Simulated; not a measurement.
# Cuts through the bands of PbF₂(111) at fixed energy

A slab of PbF₂ (space group Fm3̄m) with (111) faces, 9 atomic planes thick (a = 4.191 Å in the plane). Each panel shows, at one energy, how strongly the states near the surface fill the zone, whose edge is drawn. Computed with PBE (a plane-wave cutoff of 420 eV and 6 × 6 × 1 k-points). Energies count from the highest filled state on the mesh of k-points.

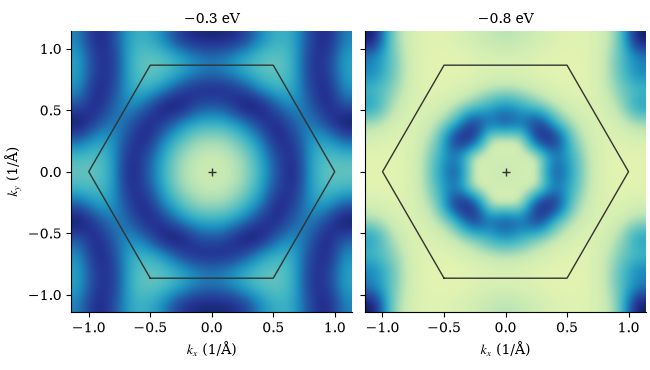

The weight is largest 0.6 1/Å from Γ for −0.3 eV and 0.5 1/Å from Γ for −0.8 eV.

The maps come from a grid 0.13 1/Å apart, with levels 300 meV wide and colours smoothed between the points, so contours are blurred, and faint weight can be the tail of states at nearby energies. In so thin a slab bulk bands come out as separate lines too, which shift with the thickness. Dark means much weight, and each panel has its own colour scale. Spin–orbit coupling is left out. It splits the 6p states of Pb by over 1 eV, so the real states there look different.

Wall times of the underlying runs (PBE, PbF2, 9 atoms, k-mesh 6×6×1, cutoff 420 eV), all on 4 threads of AMD EPYC 9B45 (Zen 5), shared host:

| run | wall time |
| --- | --- |
| SCF, states at listed k-points, fields at the nuclei and DOS | 4.5 s |
| SCF and states at listed k-points | 5.3 s |
